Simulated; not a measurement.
**Run report: Al₄O, geometry relaxation (part 1 of 2)**

Al₄O (slab, 5 atoms in the cell), computed with DFT PBE, scalar-relativistic, plane waves, PAW, PAW set soft_1, no spin polarisation.

The structure derives from an entry of the Crystallography Open Database. The input holds or restrains some coordinates. Forces given for the steps count only the free coordinates.

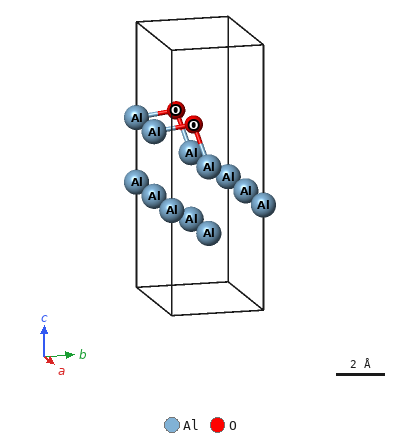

Figure 1. The structure as given in the input (ball-and-stick view of the 2 × 1 repeat of the cell, with the vacuum cut short, seen slightly off an axis). An atom can appear more than once, as a periodic image.

**Summary**

```csv
quantity,value
outcome,converged under the restraints of the input
electrons treated,18
free energy,−2716.4921 eV
"work function, top face",4.04 eV
"work function, bottom face",3.82 eV
Fermi energy,−0.058 eV
gap on the k-point mesh,none (metallic)
final volume,227.87 Å³
work function (upper face),4.04 eV
"largest force (length of the vector) at the end, held atoms and coordinates included",2.615 eV/Å
hardware,"1 thread of Arm Neoverse V2, 24 GiB of memory available, shared host"
wall time,53 s
peak memory,0.42 GiB
```

Warnings of the run: the exchange-correlation potential is rough where the density is thin.

**Input file**
```yaml
crystal:
  lattice:
    - [2.8567582918, 0.0, 0.0]
    - [0.0, 4.0400663207, 0.0]
    - [0.0, 0.0, 19.7432786975]
  atoms:
    - { symbol: Al, position: [0.5, 0.5, 0.2026005944] }
    - { symbol: Al, position: [0.0, 0.0, 0.2749482105] }
    - { symbol: Al, position: [0.5, 0.5, 0.3495466415] }
    - { symbol: Al, position: [0.0, 0.0, 0.417523291] }
    - { symbol: O, position: [0.1666666667, 0.4, 0.4337313386] }
basis:
  ecutwfc: 420
kpoints:
  mp_grid: { grid: [9, 7, 1] }
hamiltonian:
  xc: pbe
  pseudopotentials: { kind: paw, paw: { folder: soft_1 } }
scf:
  occupations: { method: gaussian, width: 0.1 }
output:
  forces: true
  eigenvalues: true
  write_density: true
  write_potential: true
  elf: true
  volumetric_format: npy
relax:
  adjacent_minimum: "off"
  f_tol: 0.025
  max_steps: 16
  constraints: [{ sites: [0, 1, 2, 3] }, { sites: [4], fix: xy }]
efield:
  axis: 3
  dipole_correction: true
  ramp_width: 0.04
```

Launched with:
```bash
dft run input.yaml --threads 1 --pin off --max-ram 3072MiB --backend cpu --events-out ev --progress --plain --runs-dir out
```

**Log**
```
Engine: dft, aarch64-unknown-linux-gnu
Pseudopotentials: kind: paw
Pseudopotential: Al, paw, valence charge 3, recommended cutoff 420 eV (normal), [file]
Pseudopotential: O, paw, valence charge 6, recommended cutoff 420 eV (normal), [file]
Functional definition: PBE
  parameter kappa = 0.804
  parameter beta = 0.06672455060314922
  exchange = pbe_x(kappa = kappa, mu = beta*pi^2/3)
  correlation = pbe_c(beta = beta)
Crystal: 5 atoms, lattice volume = 227.867 Å³
Basis set: ecut = 420 eV, 4481 PW (Γ), exchange–correlation on 40×60×270 points (8 copies of the dense FFT grid, shifted against one another)
Bands: 14, of which v1, the nominal top of the filled ones, is band 9 counted from 1 (8 counted from 0)
Symmetry: 1 space group operations
Space group: P1 (ITA 1), of the structure as read, at distance tolerance 6.1e-5 Å
k-points: 32 of 63 (time reversal used)
Non-local potential: Al, projectors of the file, l = 0: 2, l = 1: 2, l = 2: 1
Non-local potential: O, projectors of the file, l = 0: 2, l = 1: 2, l = 2: 1
PAW form: soft (Blöchl's): semilocal exchange-correlation on the pseudo side does not see the compensation charge
PAW one-centre angular grid: Al, 110 points (default); XC on 64 Gauss nodes
PAW one-centre angular grid: O, 110 points (default); XC on 64 Gauss nodes
Initial density: superposition of atomic densities (neutral atoms: chi_scale 0, normalization atom)
Initial wavefunctions: pseudopotential atomic-orbital guess
Functional: x = pbe(κ = 0.804, μ = 0.2195149727645171), c = pbe(β = 0.06672455060314922)
SCF iter   1: F=—  HF=-2719.194166 eV  |F-HF|=—  |Δ(HF+E_count)|=         —  Δρ=5.78e-2  dr2=1.44e1  ethr=3.10e-3  p=-0.000 e·Å  D=-1.24e-7 V/Å  ΔV_dip=0.00 eV  dr2_dipole=1.65e0  V_vac-E_F(+/−)=6.51/6.51 eV  ⟨swp⟩=8.9  Hψ=3667  notcnv=0
efield: sawtooth ramp at fractional position 0.7982 (placed from the atoms, in the widest stretch of the axis that holds none; the zero of the levels goes with the place), width 0.0400; the density the first Hamiltonian is built on has a dipole p = -0.000 e·Å; the dipole correction subtracts the counter field D = -1.24e-7 V/Å, which shifts the + side's vacuum level by +0.00 eV against the − side's; the planar-averaged density in the ramp window peaks in size at 3.4e-7 e/Å³
preconditioner: auto → LDOS  [metal: Δε(μ)=0.041 eV  Ē_g=7.878 eV  σ=0.100 eV  W_gap=0.23  n_scr=20 (ndim 8)  ℏωp=9.8 eV  f_vac=0.534  D(μ)=1.59/eV (n_scr^D=6)  β→1.0]
SCF iter   2: F=—  HF=-2719.008071 eV  |F-HF|=—  |Δ(HF+E_count)|=   1.86e-1  Δρ=8.22e-2  dr2=2.55e1  ethr=3.10e-3  p=-0.081 e·Å  D=-6.46e-2 V/Å  ΔV_dip=1.28 eV  dr2_dipole=5.20e0  V_vac-E_F(+/−)=3.69/2.41 eV  ⟨swp⟩=4.2  Hψ=1702  notcnv=0  defer=22
SCF iter   3: F=—  HF=-2716.389507 eV  |F-HF|=—  |Δ(HF+E_count)|=    2.62e0  Δρ=6.35e-3  dr2=1.44e-1  ethr=3.10e-3  p=-0.018 e·Å  D=-1.39e-2 V/Å  ΔV_dip=0.27 eV  dr2_dipole=1.53e-2  V_vac-E_F(+/−)=4.73/4.46 eV  ⟨swp⟩=4.0  Hψ=1540  notcnv=0  defer=16
SCF iter   4: F=—  HF=-2716.370584 eV  |F-HF|=—  |Δ(HF+E_count)|=   1.89e-2  Δρ=1.92e-3  dr2=4.86e-2  ethr=8.00e-4  p=-0.036 e·Å  D=-2.84e-2 V/Å  ΔV_dip=0.56 eV  dr2_dipole=1.32e-2  V_vac-E_F(+/−)=4.50/3.94 eV  ⟨swp⟩=3.3  Hψ=1141  notcnv=0  defer=16
SCF iter   5: F=—  HF=-2716.369034 eV  |F-HF|=—  |Δ(HF+E_count)|=   1.55e-3  Δρ=1.72e-3  dr2=3.08e-2  ethr=2.70e-4  p=-0.030 e·Å  D=-2.42e-2 V/Å  ΔV_dip=0.48 eV  dr2_dipole=9.55e-3  V_vac-E_F(+/−)=4.31/3.84 eV  ⟨swp⟩=2.3  Hψ=704  notcnv=0  defer=16
SCF iter   6: F=—  HF=-2716.366843 eV  |F-HF|=—  |Δ(HF+E_count)|=   2.19e-3  Δρ=3.67e-4  dr2=1.02e-3  ethr=1.71e-4  p=-0.026 e·Å  D=-2.09e-2 V/Å  ΔV_dip=0.41 eV  dr2_dipole=2.46e-4  V_vac-E_F(+/−)=4.28/3.86 eV  ⟨swp⟩=1.2  Hψ=446  notcnv=0  defer=16
SCF iter   7: F=—  HF=-2716.366828 eV  |F-HF|=—  |Δ(HF+E_count)|=   1.49e-5  Δρ=1.07e-4  dr2=3.10e-5  ethr=5.64e-6  p=-0.025 e·Å  D=-1.96e-2 V/Å  ΔV_dip=0.39 eV  dr2_dipole=3.94e-6  V_vac-E_F(+/−)=4.25/3.87 eV  ⟨swp⟩=2.6  Hψ=740  notcnv=0  defer=16
SCF iter   8: F=-2716.366822 eV  HF=-2716.366832 eV  |F-HF|=1.05e-5  |Δ(HF+E_count)|=   3.82e-6  Δρ=2.82e-5  dr2=9.91e-6  ethr=8.68e-8  p=-0.025 e·Å  D=-1.96e-2 V/Å  ΔV_dip=0.39 eV  dr2_dipole=3.03e-6  V_vac-E_F(+/−)=4.25/3.86 eV  ⟨swp⟩=20.5  Hψ=5683  notcnv=0
SCF 1 converged in 8 iterations: F = -2716.366822 eV  dr2 = 9.91e-6
  Residual-converged pass: ⟨swp⟩=1.0  Hψ=576  notcnv=0  max |occ|·‖R‖ = 7.0e-9 eV (tolerance 1.0e-8 eV)  dr2=9.91e-6  dr2_onsite=5.55e-8  max |Δocc| = 4.3e-10
  greatest PAW one-centre occupation: 0.874 electrons in one spin orbital (limit 2), on the O atom at site 4 (counted from 0), in its partial waves of l = 0
relax step   1: F+E_penalty+E_count = -2716.36682150 eV  Δ(F+E_penalty+E_count) = +0.000e0 eV  max|allowed force component| = 1.021e0 eV/Å  Δτ_max = 0.0000 Å  (8 SCF iters, dr2 threshold 1.56e-5 eV, accepted)
Initial density: handed on by an earlier stage of this run
Initial wavefunctions: those handed on with the density
iter 1 solved again at ethr=6.10e-5 eV; its pass at ethr=3.10e-3 eV (dr2=1.10e-2 eV) is discarded
SCF iter   1: F=—  HF=-2716.413936 eV  |F-HF|=—  |Δ(HF+E_count)|=         —  Δρ=2.20e-3  dr2=1.14e-2  ethr=6.10e-5  p=-0.025 e·Å  D=-1.96e-2 V/Å  ΔV_dip=0.39 eV  dr2_dipole=4.98e-5  V_vac-E_F(+/−)=4.25/3.87 eV  ⟨swp⟩=2.5  Hψ=2089  notcnv=0  defer=16
efield: sawtooth ramp at fractional position 0.7982 (handed on by an earlier solve), width 0.0400; the density the first Hamiltonian is built on has a dipole p = -0.025 e·Å; the dipole correction subtracts the counter field D = -1.96e-2 V/Å, which shifts the + side's vacuum level by +0.39 eV against the − side's; the planar-averaged density in the ramp window peaks in size at 7.8e-7 e/Å³
preconditioner: auto → LDOS  [metal: Δε(μ)=0.016 eV  Ē_g=6.749 eV  σ=0.100 eV  W_gap=0.09  n_scr=20 (ndim 8)  ℏωp=9.8 eV  f_vac=0.560  D(μ)=2.31/eV (n_scr^D=8)  β→1.0]
SCF iter   2: F=—  HF=-2716.411616 eV  |F-HF|=—  |Δ(HF+E_count)|=   2.32e-3  Δρ=1.27e-3  dr2=7.18e-3  ethr=6.10e-5  p=-0.017 e·Å  D=-1.33e-2 V/Å  ΔV_dip=0.26 eV  dr2_dipole=1.22e-3  V_vac-E_F(+/−)=4.12/3.86 eV  ⟨swp⟩=2.0  Hψ=757  notcnv=0  defer=16
SCF iter   3: F=—  HF=-2716.409946 eV  |F-HF|=—  |Δ(HF+E_count)|=   1.67e-3  Δρ=1.90e-4  dr2=3.11e-4  ethr=3.99e-5  p=-0.021 e·Å  D=-1.67e-2 V/Å  ΔV_dip=0.33 eV  dr2_dipole=6.61e-5  V_vac-E_F(+/−)=4.18/3.85 eV  ⟨swp⟩=2.6  Hψ=773  notcnv=0  defer=16
SCF iter   4: F=-2716.409914 eV  HF=-2716.409954 eV  |F-HF|=4.00e-5  |Δ(HF+E_count)|=   8.05e-6  Δρ=8.20e-5  dr2=4.76e-5  ethr=3.62e-7  p=-0.021 e·Å  D=-1.68e-2 V/Å  ΔV_dip=0.33 eV  dr2_dipole=7.81e-6  V_vac-E_F(+/−)=4.18/3.85 eV  ⟨swp⟩=17.0  Hψ=5159  notcnv=0
SCF 2 converged in 4 iterations: F = -2716.409914 eV  dr2 = 4.76e-5
relax step   2: F+E_penalty+E_count = -2716.40991397 eV  Δ(F+E_penalty+E_count) = -4.309e-2 eV  max|allowed force component| = 8.843e-1 eV/Å  Δτ_max = 0.0451 Å  (4 SCF iters, dr2 threshold 6.52e-5 eV, accepted)
iter 1 solved again at ethr=1.28e-3 eV; its pass at ethr=3.10e-3 eV (dr2=2.30e-1 eV) is discarded
SCF iter   1: F=—  HF=-2716.569775 eV  |F-HF|=—  |Δ(HF+E_count)|=         —  Δρ=1.00e-2  dr2=2.34e-1  ethr=1.28e-3  p=-0.021 e·Å  D=-1.68e-2 V/Å  ΔV_dip=0.33 eV  dr2_dipole=5.23e-3  V_vac-E_F(+/−)=4.18/3.84 eV  ⟨swp⟩=1.1  Hψ=2729  notcnv=0  defer=15
efield: sawtooth ramp at fractional position 0.7982 (handed on by an earlier solve), width 0.0400; the density the first Hamiltonian is built on has a dipole p = -0.021 e·Å; the dipole correction subtracts the counter field D = -1.68e-2 V/Å, which shifts the + side's vacuum level by +0.33 eV against the − side's; the planar-averaged density in the ramp window peaks in size at 6.2e-7 e/Å³
preconditioner: auto → LDOS  [metal: Δε(μ)=0.047 eV  Ē_g=7.038 eV  σ=0.100 eV  W_gap=0.26  n_scr=20 (ndim 8)  ℏωp=9.8 eV  f_vac=0.562  D(μ)=1.76/eV (n_scr^D=6)  β→1.0]
SCF iter   2: F=—  HF=-2716.530356 eV  |F-HF|=—  |Δ(HF+E_count)|=   3.94e-2  Δρ=6.91e-3  dr2=1.71e-1  ethr=1.28e-3  p=0.012 e·Å  D=9.21e-3 V/Å  ΔV_dip=-0.18 eV  dr2_dipole=2.24e-2  V_vac-E_F(+/−)=3.66/3.84 eV  ⟨swp⟩=2.7  Hψ=959  notcnv=0  defer=15
SCF iter   3: F=—  HF=-2716.486517 eV  |F-HF|=—  |Δ(HF+E_count)|=   4.38e-2  Δρ=7.00e-4  dr2=3.36e-3  ethr=9.52e-4  p=-0.011 e·Å  D=-8.40e-3 V/Å  ΔV_dip=0.17 eV  dr2_dipole=6.45e-4  V_vac-E_F(+/−)=4.00/3.83 eV  ⟨swp⟩=2.3  Hψ=1019  notcnv=0  defer=17
SCF iter   4: F=—  HF=-2716.486608 eV  |F-HF|=—  |Δ(HF+E_count)|=   9.12e-5  Δρ=2.54e-4  dr2=6.58e-4  ethr=1.87e-5  p=-0.011 e·Å  D=-8.80e-3 V/Å  ΔV_dip=0.17 eV  dr2_dipole=7.99e-5  V_vac-E_F(+/−)=3.99/3.82 eV  ⟨swp⟩=2.3  Hψ=814  notcnv=0  defer=17
SCF iter   5: F=-2716.486504 eV  HF=-2716.486528 eV  |F-HF|=2.40e-5  |Δ(HF+E_count)|=   8.04e-5  Δρ=9.06e-5  dr2=3.39e-5  ethr=2.72e-7  p=-0.013 e·Å  D=-9.94e-3 V/Å  ΔV_dip=0.20 eV  dr2_dipole=4.44e-6  V_vac-E_F(+/−)=4.01/3.82 eV  ⟨swp⟩=18.3  Hψ=5168  notcnv=0
SCF 3 converged in 5 iterations: F = -2716.486504 eV  dr2 = 3.39e-5
  greatest PAW one-centre occupation: 0.875 electrons in one spin orbital (limit 2), on the O atom at site 4 (counted from 0), in its partial waves of l = 0
relax step   3: F+E_penalty+E_count = -2716.48650404 eV  Δ(F+E_penalty+E_count) = -7.659e-2 eV  max|allowed force component| = 3.264e-1 eV/Å  Δτ_max = 0.1950 Å  (5 SCF iters, dr2 threshold 4.89e-5 eV, accepted)
SCF iter   1: F=—  HF=-2716.495670 eV  |F-HF|=—  |Δ(HF+E_count)|=         —  Δρ=1.94e-3  dr2=9.95e-3  ethr=4.79e-4  p=-0.013 e·Å  D=-9.94e-3 V/Å  ΔV_dip=0.20 eV  dr2_dipole=7.62e-4  V_vac-E_F(+/−)=4.01/3.82 eV  ⟨swp⟩=2.1  Hψ=1337  notcnv=0  defer=17
efield: sawtooth ramp at fractional position 0.7982 (handed on by an earlier solve), width 0.0400; the density the first Hamiltonian is built on has a dipole p = -0.013 e·Å; the dipole correction subtracts the counter field D = -9.94e-3 V/Å, which shifts the + side's vacuum level by +0.20 eV against the − side's; the planar-averaged density in the ramp window peaks in size at 1.0e-6 e/Å³
preconditioner: auto → LDOS  [metal: Δε(μ)=0.027 eV  Ē_g=6.943 eV  σ=0.100 eV  W_gap=0.15  n_scr=20 (ndim 8)  ℏωp=9.8 eV  f_vac=0.561  D(μ)=1.86/eV (n_scr^D=6)  β→1.0]
SCF iter   2: F=—  HF=-2716.493739 eV  |F-HF|=—  |Δ(HF+E_count)|=   1.93e-3  Δρ=1.26e-3  dr2=6.30e-3  ethr=5.53e-5  p=-0.018 e·Å  D=-1.45e-2 V/Å  ΔV_dip=0.29 eV  dr2_dipole=7.66e-4  V_vac-E_F(+/−)=4.10/3.81 eV  ⟨swp⟩=2.3  Hψ=1059  notcnv=0  defer=18
SCF iter   3: F=—  HF=-2716.492071 eV  |F-HF|=—  |Δ(HF+E_count)|=   1.67e-3  Δρ=1.34e-4  dr2=6.52e-5  ethr=3.50e-5  p=-0.014 e·Å  D=-1.12e-2 V/Å  ΔV_dip=0.22 eV  dr2_dipole=6.72e-7  V_vac-E_F(+/−)=4.04/3.82 eV  ⟨swp⟩=2.6  Hψ=768  notcnv=0  defer=18
SCF iter   4: F=—  HF=-2716.492079 eV  |F-HF|=—  |Δ(HF+E_count)|=   8.26e-6  Δρ=4.23e-5  dr2=1.65e-5  ethr=8.06e-8  p=-0.014 e·Å  D=-1.14e-2 V/Å  ΔV_dip=0.22 eV  dr2_dipole=2.36e-6  V_vac-E_F(+/−)=4.04/3.82 eV  ⟨swp⟩=19.0  Hψ=5501  notcnv=0
SCF iter   5: F=-2716.492076 eV  HF=-2716.492079 eV  |F-HF|=2.51e-6  |Δ(HF+E_count)|=   3.36e-7  Δρ=2.39e-5  dr2=3.05e-6  ethr=8.06e-8  p=-0.014 e·Å  D=-1.12e-2 V/Å  ΔV_dip=0.22 eV  dr2_dipole=4.36e-7  V_vac-E_F(+/−)=4.04/3.82 eV  ⟨swp⟩=14.1  Hψ=4150  notcnv=0
SCF 4 converged in 5 iterations: F = -2716.492076 eV  dr2 = 3.05e-6
relax step   4: F+E_penalty+E_count = -2716.49207634 eV  Δ(F+E_penalty+E_count) = -5.572e-3 eV  max|allowed force component| = 1.976e-2 eV/Å  Δτ_max = 0.0374 Å  (5 SCF iters, dr2 threshold 1.45e-5 eV, accepted)
iter 1 solved again at ethr=1.69e-8 eV; its pass at ethr=3.10e-3 eV (dr2=3.05e-6 eV) is discarded
SCF iter   1: F=—  HF=-2716.492102 eV  |F-HF|=—  |Δ(HF+E_count)|=         —  Δρ=2.39e-5  dr2=3.05e-6  ethr=1.69e-8  p=-0.014 e·Å  D=-1.12e-2 V/Å  ΔV_dip=0.22 eV  dr2_dipole=4.40e-7  V_vac-E_F(+/−)=4.04/3.82 eV  ⟨swp⟩=1.0  Hψ=1664  notcnv=0
efield: sawtooth ramp at fractional position 0.7982 (handed on by an earlier solve), width 0.0400; the density the first Hamiltonian is built on has a dipole p = -0.014 e·Å; the dipole correction subtracts the counter field D = -1.12e-2 V/Å, which shifts the + side's vacuum level by +0.22 eV against the − side's; the planar-averaged density in the ramp window peaks in size at 7.2e-7 e/Å³
preconditioner: auto → LDOS  [metal: Δε(μ)=0.029 eV  Ē_g=6.943 eV  σ=0.100 eV  W_gap=0.16  n_scr=20 (ndim 8)  ℏωp=9.8 eV  f_vac=0.561  D(μ)=1.86/eV (n_scr^D=6)  β→1.0]
SCF iter   2: F=—  HF=-2716.492079 eV  |F-HF|=—  |Δ(HF+E_count)|=   2.35e-5  Δρ=1.56e-5  dr2=7.48e-7  ethr=1.69e-8  p=-0.014 e·Å  D=-1.11e-2 V/Å  ΔV_dip=0.22 eV  dr2_dipole=1.55e-8  V_vac-E_F(+/−)=4.04/3.82 eV  ⟨swp⟩=2.1  Hψ=684  notcnv=0
SCF iter   3: F=-2716.492079 eV  HF=-2716.492079 eV  |F-HF|=3.06e-8  |Δ(HF+E_count)|=   2.80e-9  Δρ=3.14e-6  dr2=6.83e-8  ethr=5.56e-10  p=-0.014 e·Å  D=-1.11e-2 V/Å  ΔV_dip=0.22 eV  dr2_dipole=1.06e-8  V_vac-E_F(+/−)=4.04/3.82 eV  ⟨swp⟩=9.9  Hψ=3588  notcnv=0
SCF 5 converged in 3 iterations: F = -2716.492079 eV  dr2 = 6.83e-8
relax step   5: F+E_penalty+E_count = -2716.49207868 eV  Δ(F+E_penalty+E_count) = -2.342e-6 eV  max|allowed force component| = 1.868e-2 eV/Å  Δτ_max = 0.0000 Å  (3 SCF iters, accepted)
```

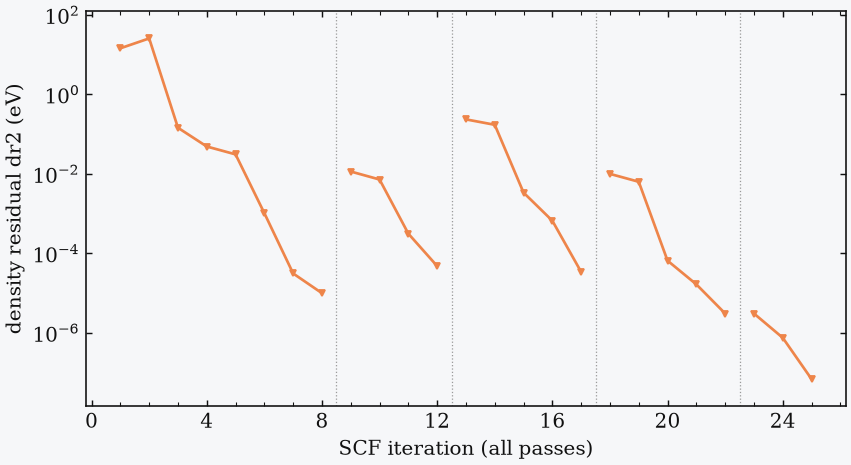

Figure 2. Convergence of the self-consistent field: density residual dr2 against the SCF iteration. The dotted lines part the SCF passes of the relaxation: geometry steps, rejected trials and re-solves on a re-selected basis. The 5 passes take 3 to 8 iterations each, 25 in all.
